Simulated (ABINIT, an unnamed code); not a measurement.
CdS (Hawleyite), treated twice.

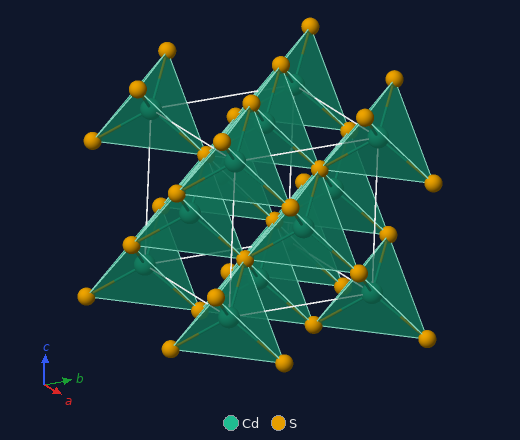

The structure (cadmium teal, sulfur orange). Some periodic images of atoms are drawn too.

The structure is cubic, space group F-43m (No. 216). The conventional cell has a = 5.833 Å, b = 5.833 Å, c = 5.833 Å, α = 90.00°, β = 90.00°, γ = 90.00°. Cd has 4 S at 2.53 Å nearest. S has 4 Cd at 2.53 Å nearest. Farther neighbours and most contacts between anions are not listed.

```xyz
2
Lattice="0.0000 2.9165 2.9165 2.9165 0.0000 2.9165 2.9165 2.9165 0.0000" Properties=species:S:1:pos:R:3 pbc="T T T"
Cd    0.0000    0.0000    0.0000
S     1.4582    1.4583    1.4582
```

The cell and positions come from the Crystallography Open Database and are kept as given unless a step says otherwise.

The first (ABINIT, G0W0 on PBE, norm-conserving files, 4×4×4 mesh, 58 bands, screening to 114.3 eV, Godby-Needs plasmon pole) moved the gap on the mesh from 1.14 eV to 2.03 eV.

Q: What gap does the second give (ABINIT, one-shot COHSEX on PBE, norm-conserving files, 4×4×4 mesh, 58 bands, screening to 114.3 eV, static)?

2.70 eV, that is +0.67 eV from the first. The static limit lacks the factor Z and usually overshoots.

In the one-shot COHSEX run levels were corrected at 1 k point alone, so a gap called «on the mesh» is the least over those, and an edge elsewhere would be missed.

The 4×4×4 mesh is coarse for this cell, which bears on the long-range parts of exchange and screening.

Measured cost of this study's runs, whether or not they are used above (ABINIT, PBE, CdS, 2 atoms, cutoff 47 Ha), all on 4 MPI ranks of Intel Xeon Platinum 8488C (Sapphire Rapids), shared host:

| run | k-mesh | bands | screening cutoff | frequencies | wall time |
| --- | --- | --- | --- | --- | --- |
| SCF | 6×6×6 | – | – | – | 16 s |
| states at fixed density | 4×4×4 | 137 | – | – | 53 s |
| screening | 4×4×4 | 58 | 4.2 Ha | plasmon pole | 15 s |
| G0W0 self-energy | 4×4×4 | 58 | 4.2 Ha | plasmon pole | 3.8 s |
| one-shot COHSEX self-energy | 4×4×4 | 58 | 4.2 Ha | – | 2.9 s |

Each time is that of one step. Some steps read the files of earlier runs, which need not all be listed here.

[Paths, hosts, dates, memory and timing lines, banners, echoed tables and standing remarks are left out of the program output.]

[Logs are printed without paths, hosts, clocks, repeated set-up lines and the standing remarks that a program may print on its own settings, such as how far it seeks lower states.]

[Runs of the session that timed out or met a known fault of the program may be left out.]

[Hosts, paths, dates, database ids (printed as entryN), source tags and the programs' standing remarks are cut or masked in the printed files.]

[G0W0 gaps are taken among the corrected bands and points alone; a level outside them can change the order at an edge.]

[Where the unnamed code stands beside ABINIT at settings called matched, ABINIT's density can come from a denser mesh and the files from another edition; pairs whose starting gaps differed by over 0.03 eV were left out, so agreement reads better than it is.]
